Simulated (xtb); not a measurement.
# GFN2-xTB run of C2H7N (SMILES CCN)

We compute an optimisation with harmonic vibrations of C2H7N. 

Program for the calculation: xtb 6.7.1.

12 further runs of the same task are left out: 12 set aside as unsound or not needed.

**What was measured.**

From NIST CCCBDB, for the gas: mean polarisability 39.61 bohr³.

The runs below are set against these values where they give the same quantity.

### Step 1. The structure to begin with

C2H7N: 10 atoms, total charge 0, spin state singlet. As SMILES, `CCN`. The shape is that of a PBE0-D4/def2-TZVP optimisation. This is one conformer, not always the lowest. The run starts from this shape.

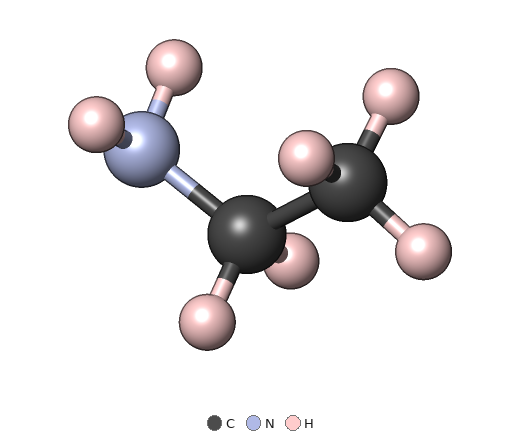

The structure, seen from a chosen angle (carbon dark grey, nitrogen light blue, hydrogen pink).

### Step 2. An optimisation with harmonic vibrations at GFN2-xTB

Contents of input.inp:

```
$chrg 0
$spin 0
$end
```

Contents of mol.xyz:

```xyz
10

C     -0.78600000     0.49300000    -0.52110000
C      0.07910000    -0.65270000    -0.01800000
N      1.19680000    -0.27490000     0.83140000
H     -1.60340000     0.13090000    -1.15160000
H     -0.19480000     1.19860000    -1.11240000
H     -1.22700000     1.04550000     0.31390000
H      0.48090000    -1.21150000    -0.86930000
H     -0.53930000    -1.36280000     0.54040000
H      0.86420000     0.22100000     1.65020000
H      1.81270000     0.36180000     0.33950000
```

On the command line:

```console
$ xtb mol.xyz --input input.inp --ohess vtight > mol.out 2> xtb.err
```

Output:

```text
* xtb version 6.7.1
[...]
          :  # basis functions                  19          :
[...]
          :  # electrons                        20          :
[...]
          :  Hamiltonian                  GFN2-xTB          :
[...]
          :  net charge                          0          :
          :  unpaired electrons                  0          :
[...]
   *** convergence criteria satisfied after 9 iterations ***
[...]
   *** GEOMETRY OPTIMIZATION CONVERGED AFTER 6 ITERATIONS ***
[...]
   *** convergence criteria satisfied after 3 iterations ***
[...]
         ::                     SUMMARY                     ::
         :::::::::::::::::::::::::::::::::::::::::::::::::::::
         :: total energy             -10.754860534512 Eh    ::
         :: gradient norm              0.000021499937 Eh/a0 ::
         :: HOMO-LUMO gap             11.590020829909 eV    ::
         ::.................................................::
         :: SCC energy               -10.899688531149 Eh    ::
         :: -> isotropic ES            0.012230352758 Eh    ::
         :: -> anisotropic ES          0.004057764582 Eh    ::
         :: -> anisotropic XC          0.009711127849 Eh    ::
         :: -> dispersion             -0.003453974636 Eh    ::
         :: repulsion energy           0.144827996637 Eh    ::
         :: add. restraining           0.000000000000 Eh    ::
         :: total charge              -0.000000000000 e     ::
         :::::::::::::::::::::::::::::::::::::::::::::::::::::
[...]
        10        2.0000           -0.3656570              -9.9500 (HOMO)
        11                          0.0602685               1.6400 (LUMO)
[...]
     #   Z          covCN         q      C6AA      α(0)
     1   6          3.750    -0.111    22.685     6.793
     2   6          3.730     0.020    20.335     6.437
     3   7          2.628    -0.343    28.845     7.977
     4   1          0.925     0.033     2.539     2.492
     5   1          0.925     0.031     2.567     2.505
     6   1          0.925     0.031     2.567     2.505
     7   1          0.924     0.033     2.540     2.492
     8   1          0.924     0.033     2.540     2.492
     9   1          0.860     0.136     1.501     1.919
    10   1          0.860     0.136     1.501     1.919
[...]
molecular dipole:
                 x           y           z       tot (Debye)
 q only:       -0.111       0.176      -0.061
   full:       -0.269       0.516      -0.139       1.521
molecular quadrupole (traceless):
[...]
          | TOTAL ENERGY              -10.754860534512 Eh   |
          | TOTAL ENTHALPY            -10.658434815420 Eh   |
          | TOTAL FREE ENERGY         -10.689256352223 Eh   |
          | GRADIENT NORM               0.000021500648 Eh/α |
[...]
```

Standard error:

```text
normal termination of xtb
```

It also wrote vibspectrum:

```text
$vibrational spectrum
#  mode     symmetry     wave number   IR intensity    selection rules
#                         cm**(-1)      (km*mol⁻¹)        IR
     1                      -0.00         0.00000          -
     2                      -0.00         0.00000          -
     3                      -0.00         0.00000          -
     4                       0.00         0.00000          -
     5                       0.00         0.00000          -
     6                       0.00         0.00000          -
     7        a            223.66         3.17350         YES
     8        a            314.25        46.73289         YES
     9        a            397.84         4.75785         YES
    10        a            817.31         7.48158         YES
    11        a            936.38        18.18561         YES
    12        a            948.89       137.51763         YES
    13        a            980.40         0.00320         NO
    14        a           1077.27        64.19880         YES
    15        a           1150.64        19.16464         YES
    16        a           1229.52         2.24967         YES
    17        a           1321.28         1.94971         YES
    18        a           1324.49        22.77112         YES
    19        a           1407.09         3.26057         YES
    20        a           1485.64         0.10884         YES
    21        a           1500.31         2.60846         YES
    22        a           1502.75         0.71336         YES
    23        a           1577.30        26.96265         YES
    24        a           2957.18        38.47324         YES
    25        a           2967.43        39.81313         YES
    26        a           3017.84        60.15455         YES
    27        a           3022.15        41.92083         YES
    28        a           3040.29        34.26919         YES
    29        a           3378.93        13.16550         YES
    30        a           3407.87        12.90368         YES
$end
```

It also wrote xtbopt.xyz:

```text
10
 energy: -10.754860534512 gnorm: 0.000021499937 xtb: 6.7.1 (unknown-commit)
C           -0.78625879935416        0.49948895779982       -0.52059785205820
C            0.07724832658287       -0.66228461160548       -0.02035610454078
N            1.19015627277672       -0.27231647157249        0.82694259786636
H           -1.59481539078240        0.12926642630142       -1.14551611520618
H           -0.18676282634053        1.19435875239833       -1.10705618939647
H           -1.21903519302440        1.04125693503829        0.31926215096831
H            0.49162208432962       -1.20469966967405       -0.87470770486581
H           -0.54168797141620       -1.35795198469984        0.55305507512349
H            0.84842134871520        0.21998878373682        1.64639062261919
H            1.80431189142498        0.36179245187972        0.32558331825359
```

Wall time 0.15 s (1 thread of Arm Neoverse V1, shared host).

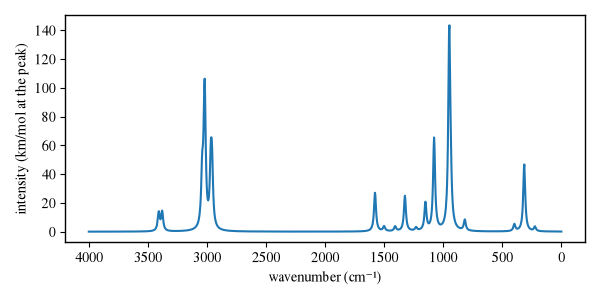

Harmonic infrared spectrum, unscaled, lines broadened by 10 cm⁻¹.

### Step 3. Outcome

Level: GFN2-xTB.

```
                      quantity         value
       total energy at the end  -10.75486 Eh
                 dipole moment        1.52 D
                   HOMO energy      -9.95 eV
                   LUMO energy       1.64 eV
                 HOMO–LUMO gap      11.59 eV
             dispersion energy  -9.07 kJ/mol
mean polarisability (D4 model)    37.5 bohr³
    lowest harmonic wavenumber      224 cm⁻¹
   highest harmonic wavenumber     3408 cm⁻¹
             zero-point energy  239.2 kJ/mol
```

What this shows: At the final geometry: Bond lengths: C1–C2 1.532 Å, C2–N3 1.452 Å, C1–H4 1.087 Å, C1–H5 1.089 Å, C1–H6 1.089 Å, C2–H7 1.094 Å, C2–H8 1.094 Å, N3–H9 1.015 Å, N3–H10 1.015 Å. Some angles: C1–C2–N3 114.8°, C1–C2–H7 109.6°, C1–C2–H8 109.6°, N3–C2–H7 107.4°, N3–C2–H8 107.4°, C2–C1–H4 110.4°, C2–C1–H5 110.5°, C2–C1–H6 110.5°, C2–N3–H9 110.1°, C2–N3–H10 110.1°. All 24 modes are real, so the shape is a minimum at this level. Experiment gives 39.6 bohr³ for the mean polarisability (NIST CCCBDB), so the computed value is 2.1 bohr³ (5 %) too low.
